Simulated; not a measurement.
# C_O (0) in a 54-atom cell of MgO (Fm-3m), part 2 of 2

How does the lattice of MgO (Fm-3m) respond to C_O at charge 0, and which states lie at the filling edge? The model is a cell of 54 host atoms with 1 O taken out and 1 C put in.

Plane-wave PAW DFT, r2SCAN; relaxation and single points of a defect supercell.

So far: The structure; Relaxing the atoms, r2SCAN.

## (2) Relaxing the atoms, r2SCAN (continued)

Level of this step: plane-wave PAW DFT, r2SCAN; relaxation of all atoms of a defect supercell; PAW set soft_1.

Step by step:

```
step  energy less that of the first step (eV)  largest force component (eV/Å)
   1                                   0.0000                          1.9563
   2                                  -0.8673                          0.7765
   3                                  -0.3088                          1.0579
   4                                  -1.2300                          0.1264
   5                                  -1.2393                          0.0682
   6                                  -1.1564                          0.3877
   7                                  -1.2430                          0.0099
```

Relaxation steps 3, 6 were tried and not accepted.

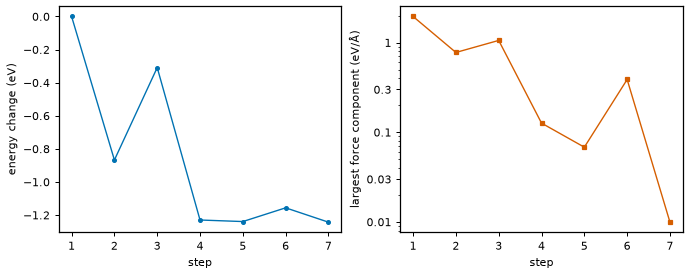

Energy and largest force along the relaxation.

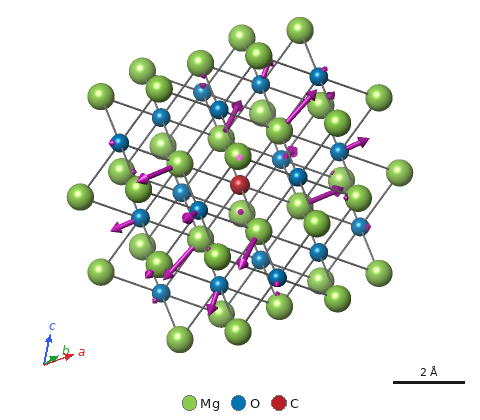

Displacements in the relaxation from the typed sites near the centre, exaggerated, the mean shift taken out; the longest in the cell stands for 0.08 Å.

The atoms that moved most (Å, from the sites as typed, ahead of the random displacement, the mean shift of all atoms taken out):

```
atom      dx      dy      dz  length
Mg47   0.032   0.064   0.032   0.079
Mg51   0.032   0.032   0.064   0.079
Mg29  -0.032  -0.032  -0.064   0.078
Mg33  -0.032  -0.064  -0.032   0.078
Mg45  -0.064  -0.032  -0.033   0.078
Mg35   0.064   0.032   0.033   0.078
 O34   0.032   0.006   0.032   0.046
 O22  -0.032  -0.006  -0.032   0.045
```

The largest force component ends at 0.0099 eV/Å, within the tolerance of 0.02 eV/Å. The energy fell by 1.24 eV, counted from the randomly displaced start.

Neighbours of C28 at the end:

```
atom  distance (Å)
Mg35         2.168
Mg33         2.168
Mg45         2.168
Mg51         2.168
Mg29         2.168
Mg47         2.169
 O40         2.974
 O16         2.974
 O44         2.975
 O32         2.975
 O12         2.975
 O24         2.975
 O30         3.019
 O46         3.019
 O10         3.020
 O26         3.020
```

## (3) Single point on the relaxed structure

The relaxed structure is kept and the sampling changed to a 2×2×2 shifted mesh. This run also reports how far each state near the gap is spread, and the spin density at the nuclei.

The sampling is now a 2×2×2 shifted mesh.

The input, q0_M2.point/input.yaml:

```yaml
crystal:
  checkpoint: "../q0_M2.relax.run"
  host: checkpoint
basis:
  ecutwfc: 500
  xc_grid: 2
hamiltonian:
  xc: r2scan
  pseudopotentials: { kind: paw, paw: { folder: soft_1 } }
kpoints:
  mp_grid: { grid: [2, 2, 2], shift: [0.5, 0.5, 0.5] }
magnetization:
  spin_polarized: true
  initial_magnetization: 2
  spin_locking: { lock_magnetization: hard }
scf:
  occupations: { method: fermi_dirac, width: 0.01 }
  max_iter: 80
output:
  forces: true
  eigenvalues: true
  charged_corrections:
    epsilon: 3.24
    static_epsilon: 10.37
    defect_position: [0.5, 0.5, 0.5]
  eigenstates: { localisation: true }
  populations: true
  efg: {}
  band_densities: [{ bands: [v1, v1] }, { bands: [c1, c1] }]
  write_density: true
  write_potential: true
  volumetric_format: npy
checkpoint:
  read: "../q0_M2.relax.run"
  write: "../q0_M2.point.run"
  compress: false
  write_wavefunctions: false
  write_every: 100000
```

Command:

```sh
dft run input.yaml --threads 4 --pin off --max-ram 15073MiB --backend cpu --events-out ev --progress --plain --runs-dir out
```

Numbers of over 12 decimals in the logs are rounded to 6 here.

Log:

```text
[...]
crystal.checkpoint: the structure is that of <dir>, a `relax` run, at its step 7: its result, under r2scan at a charge of 0 e; 54 atoms read, 0 with a starting moment; crystal.structure_sha256 for this input is
[...]
Crystal: 54 atoms, lattice volume = 502.776 Å³
Basis set: ecut = 500 eV, 12675 PW (Γ), exchange–correlation on 144×144×144 points (8 copies of the dense FFT grid, shifted against one another)
Bands: 270, of which v1, the nominal top of the filled ones, is band 215 counted from 1 (214 counted from 0)
Symmetry: 1 space group operations
[...]
k-points: 4 of 8 (time reversal used)
[...]
Stability of the state it starts from, as read at its close in the collinear treatment: not read, because the mixer in use, unlike msr1, does not test its closes by its own steps (another_mixer); its run was given moments
Starting moments: Σ|m| = 2 μB on 54 of 54 sites; this step starts from the density that it was given
[...]
SCF iter   9: F=-67130.289002 eV  HF=-67130.289002 eV  |F-HF|=1.40e-8  |Δ(HF+E_count)|=   1.57e-7  Δρ=1.52e-6 (↑1.52e-6 ↓1.52e-6)  dr2=3.07e-8  dr2_τ=5.38e-10  dr2_m=1.42e-9  M=2.000 μB ∫|m|=2.145 μB  ethr=2.33e-11  ⟨swp⟩=11.8  Hψ=13205  notcnv=0
SCF 1 converged in 9 iterations: F = -67130.289002 eV  dr2 = 3.07e-8
[...]
this state was not tested for a lower state beside it, because the mixer in use, unlike msr1, does not test its closes by its own steps (another_mixer; see scf.mixing.algorithm and scf.lower_state_search)
SCF converged after 9 iterations
Magnetization: 2.0000 μB (216.0000 up, 214.0000 down)
Absolute magnetization: 2.1353 μB (∫|ρ↑−ρ↓|, with the PAW one-centre terms)
[...]
Per-site moments (μB) at R_I (Å): [(-1.676280927337204e-5, 0.863881), (0.00117132, 0.865727), (0.000608849, 0.863999), [... 51 left out ...]
Free energy (F): -67130.289002 eV
[...]
Internal energy: -67130.289002 eV  (E = F + TS)
E sigma→0 (E₀):  -67130.289002 eV
Fermi energy:    10.181196 (↑ 11.535309, ↓ 10.181196) eV
[...]
--- Forces (eV/Å), atoms counted from 1 ---
  atom   1  Mg     0.00247551     0.00278637     0.00287314
  atom   2  O      0.00353738     0.00223088     0.00155252
  [... 9 atoms left out ...]
  atom  12  O     -0.02711463     0.00308320     0.03066013
  [... 3 atoms left out ...]
  atom  16  O     -0.02740269     0.02838924     0.00114166
  [... 11 atoms left out ...]
  atom  28  C     -0.00389902     0.00161084    -0.00273673
  atom  29  Mg     0.01757565     0.01608599    -0.02595510
  [... 2 atoms left out ...]
  atom  32  O      0.00071904     0.03061161    -0.02817658
  atom  33  Mg     0.01227453    -0.03039858     0.01942898
  [... 1 atom left out ...]
  atom  35  Mg     0.02839173    -0.01438970    -0.02127780
  [... 9 atoms left out ...]
  atom  45  Mg    -0.02901562     0.01434737     0.01971213
  [... 1 atom left out ...]
  atom  47  Mg    -0.01957606     0.02448234    -0.02079673
  [... 3 atoms left out ...]
  atom  51  Mg    -0.01882927    -0.01958690     0.02340985
  [... 3 atoms left out ...]
  max |Σ_I F_I| component: 3.92e-2 eV/Å
--- PAW observables at the nuclei: V_zz in 10²¹ V/m², potentials from the cell's mean, atoms counted from 1 ---
  [... 22 lines on atoms farther from the defect left out ...]
  atom  12  O  V_zz =    -0.478078   η = 0.8460   by run symmetry: allowed
            electrostatic potential = -624.250660 V   contact ρ = 2153.586163 e/Å³   contact ρ_s (e/Å³): all electrons +0.210180, valence +0.277297
  [... 6 lines on atoms farther from the defect left out ...]
  atom  16  O  V_zz =    -0.478908   η = 0.8437   by run symmetry: allowed
[...]
atom  28  C  V_zz =    -7.082346   η = 0.0002   by run symmetry: allowed
[...]
atom  29  Mg V_zz =    -0.909268   η = 0.0072   by run symmetry: allowed
[...]
atom  32  O  V_zz =    -0.478265   η = 0.8438   by run symmetry: allowed
[...]
atom  33  Mg V_zz =    -0.902559   η = 0.0078   by run symmetry: allowed
[...]
atom  35  Mg V_zz =    -0.917499   η = 0.0074   by run symmetry: allowed
[...]
atom  45  Mg V_zz =    -0.912417   η = 0.0080   by run symmetry: allowed
[...]
atom  47  Mg V_zz =    -0.895887   η = 0.0086   by run symmetry: allowed
[...]
atom  51  Mg V_zz =    -0.916467   η = 0.0078   by run symmetry: allowed
[...]
--- Band table (eV; the first three rows and the last of 8) ---
[...]
[... further k-points left out ...]
--- Löwdin populations: 54 sites ---
  site symbol       q [e]    m [muB]
     0     Mg      8.4325    -0.0000
     1      O      7.4242     0.0013
  [... 9 atoms left out ...]
    11      O      7.4094     0.0371
  [... 3 atoms left out ...]
    15      O      7.4094     0.0370
  [... 11 atoms left out ...]
    27      C      5.5411     1.7198
    28     Mg      8.4423    -0.0020
  [... 2 atoms left out ...]
    31      O      7.4094     0.0371
    32     Mg      8.4422    -0.0019
  [... 1 atom left out ...]
    34     Mg      8.4423    -0.0020
  [... 9 atoms left out ...]
    44     Mg      8.4423    -0.0020
  [... 1 atom left out ...]
    46     Mg      8.4422    -0.0019
  [... 3 atoms left out ...]
    50     Mg      8.4423    -0.0020
  [... 3 atoms left out ...]
  spilling = 0.008587 (of n_electrons = 430.000000)
--- Band densities, each state counted as filled ---
  window                                       electrons  max residual (eV)  cut levels
  bands: [v1, v1]                    1.000000 + 1.000000             2.9e-4           0
  bands: [c1, c1]                    1.000000 + 1.000000             2.9e-4           0
```

It took 2.5 min on 4 threads of Arm Neoverse V1, shared host; peak memory 3.9 GiB.

Under r2SCAN at a 2×2×2 shifted mesh the largest force component on this structure is 0.03 eV/Å.

States next to the filling edge at the first k-point, on the run's own zero (eigenstates.tsv). The participation number counts the atoms that a state is spread over, of 54; bands count from 0.

```
spin  band  energy (eV)  occupation  participation  largest share on  share
down   208        7.231        1.00           30.2               O48   0.04
down   209        7.313        1.00           24.1                O2   0.07
down   210        7.314        1.00           24.1               O54   0.07
down   211        7.564        1.00           27.9               O48   0.05
down   212        7.565        1.00           27.9               O36   0.05
down   213        9.572        1.00            2.8               C28   0.59
down   214       11.025        0.00            2.7               C28   0.59
down   215       11.026        0.00            2.7               C28   0.59
down   216       14.009        0.00           52.7                O6   0.02
down   217       15.873        0.00           52.5                O2   0.03
down   218       16.476        0.00           51.0                O2   0.03
  up   210        7.279        1.00           23.4                O2   0.08
  up   211        7.516        1.00           26.2               O52   0.05
  up   212        7.516        1.00           26.2               O48   0.05
  up   213        8.400        1.00            3.7               C28   0.50
  up   214        8.402        1.00            3.7               C28   0.50
  up   215        9.052        1.00            2.8               C28   0.59
  up   216       13.977        0.00           52.9                O6   0.02
  up   217       15.853        0.00           52.7                O2   0.02
  up   218       16.466        0.00           50.9                O2   0.03
  up   219       16.497        0.00           51.0               O16   0.03
  up   220       16.498        0.00           51.0               O12   0.03
```

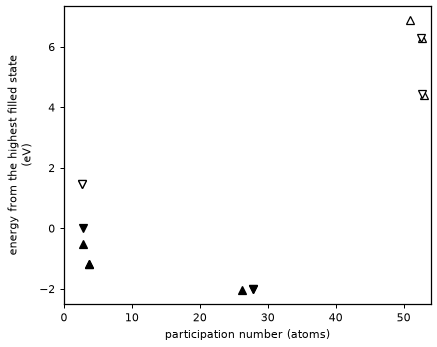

States next to the filling edge at the first k-point: energy against spread. Filled marks are occupied, open marks empty; triangles up and down are the spins.

Under r2SCAN at the first k-point of a 2×2×2 shifted mesh, the highest filled state is spin down, spread over 3 of 54 atoms, and the lowest empty one, 1.45 eV above it, is spin down, spread over 3 of 54 atoms.

Löwdin populations of the atoms near the centre, and their excess over far atoms of the same element, which can also hold differences between inequivalent host sites (the log counts sites from 0):

```
atom  distance from the centre (Å)  electrons  excess
 C28                          0.01      5.541       -
Mg35                          2.16      8.442   0.007
Mg33                          2.17      8.442   0.007
Mg51                          2.17      8.442   0.007
Mg29                          2.17      8.442   0.007
Mg47                          2.17      8.442   0.007
Mg45                          2.17      8.442   0.007
 O16                          2.97      7.409  -0.016
```

The largest moments in the atoms' spheres: C28 1.07, O32 0.04, O44 0.04, O12 0.04, O40 0.04, O24 0.04 μB.

Isotropic hyperfine couplings from the contact spin densities (Fermi contact term with core polarisation, no dipolar part), the largest:

```
atom  isotope  distance from the centre (Å)  contact spin density (e/Å³)  A (MHz)
 C28      13C                          0.01                        0.474     39.5
 O44      17O                          2.98                        0.210     -9.4
 O12      17O                          2.97                        0.210     -9.4
 O32      17O                          2.97                        0.210     -9.4
 O40      17O                          2.98                        0.210     -9.4
 O16      17O                          2.97                        0.210     -9.4
 O24      17O                          2.98                        0.210     -9.4
Mg33     25Mg                          2.17                        0.216     -4.4
Mg47     25Mg                          2.17                        0.216     -4.4
Mg35     25Mg                          2.16                        0.213     -4.3
```

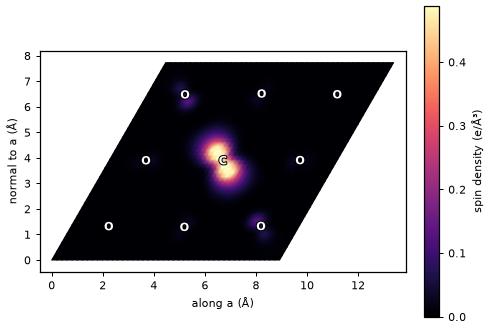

Spin density in the ac plane at fractional y = 0.500, through the centre, with atoms of O and C within 0.45 Å of it.

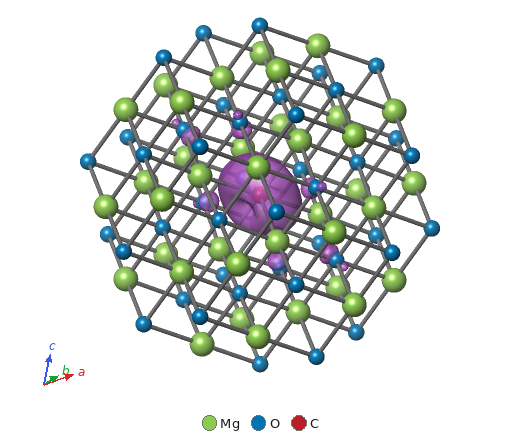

Surface of spin density = 0.061 e/Å³, which holds about 70 % of the integral of its size. Atoms within 5.5 Å of the centre are drawn.

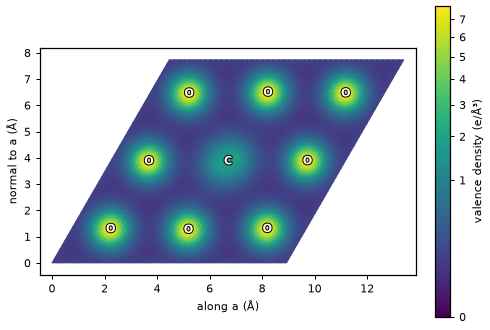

Valence density in the ac plane at fractional y = 0.500, through the centre, with atoms of O and C within 0.45 Å of it. It is the smooth field of the valence electrons, not physical close to the nuclei. The colour scale is stretched toward low values.

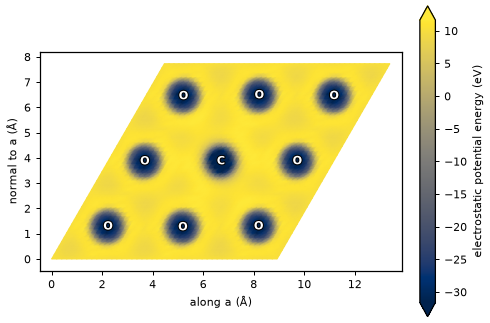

Electrostatic potential energy in the ac plane at fractional y = 0.500, through the centre, with atoms of O and C within 0.45 Å of it. With pseudopotentials it is smooth inside the atoms' cores, unlike the true potential.

From the caveats of place-levels on the r2SCAN run of this state at a 2×2×2 shifted mesh, each cut to its opening words:

- charge 0 (2 μB): its alignment with the host at atomic sites is doubtful: the cell is too small to show whether the defect's potential has decayed: take a larger one
- charge 0 (2 μB): flagged: stability check not made

## (4) Summary of results

| Quantity | Value |
| --- | --- |
| charge | 0 |
| total moment | 2.00 μB, locked in the input |
| energy gained in the first finished relaxation of this state as set up | 1.24 eV, from the randomly displaced start |
| largest displacement from the ideal sites | 0.08 Å |
| neighbours of C28 | Mg 2.17, Mg 2.17, Mg 2.17, Mg 2.17, Mg 2.17, Mg 2.17 Å |
| move of C28 off its site | 0.00 Å |
| highest filled state at the first k-point | spin down, spread over 3 of 54 atoms |
| lowest empty state at the first k-point | 1.45 eV above it, spin down, spread over 3 of 54 atoms |
| largest moment in an atom's sphere | 1.07 μB on C28 |
| largest contact hyperfine coupling | 39 MHz (13C, C28) |

At charge 0 the cell relaxes by 1.24 eV from its start (a figure that depends in part on that start) in its first finished relaxation; after the last one (r2SCAN) atoms stand up to 0.08 Å from the ideal sites; at the first k-point the highest filled state is spread over 3 of 54 atoms and the lowest empty one lies 1.45 eV above it. place-levels (r2SCAN) holds charge 0 at 2 μB (lowest) and 0 μB (1.13 eV over the lowest), and puts (+1/0) at 1.80 eV and (0/−1) at 3.06 eV above the valence top, with a gap of 5.68 eV. The energy fell by 1.243 eV from the randomly displaced start; against the sites as typed, Mg47 ends farthest off, by 0.08 Å, once the mean shift is taken out. Limits: the images are only 8.9 Å apart; r2SCAN makes the gap too small and tends to spread out bound carriers.

[Logs are printed without paths, hosts, clocks, repeated set-up lines and the standing remarks that a program may print on its own settings, such as how far it seeks lower states.]

[Hosts, paths, dates, database ids (printed as entryN), source tags and the programs' standing remarks are cut or masked in the printed files.]

[A defect's name tells the site on which it was built; relaxed atoms can leave that site.]

[For some hosts the program warned that the k-mesh of the response run may be too coarse for force constants and the static dielectric constant; such warnings are not shown here.]
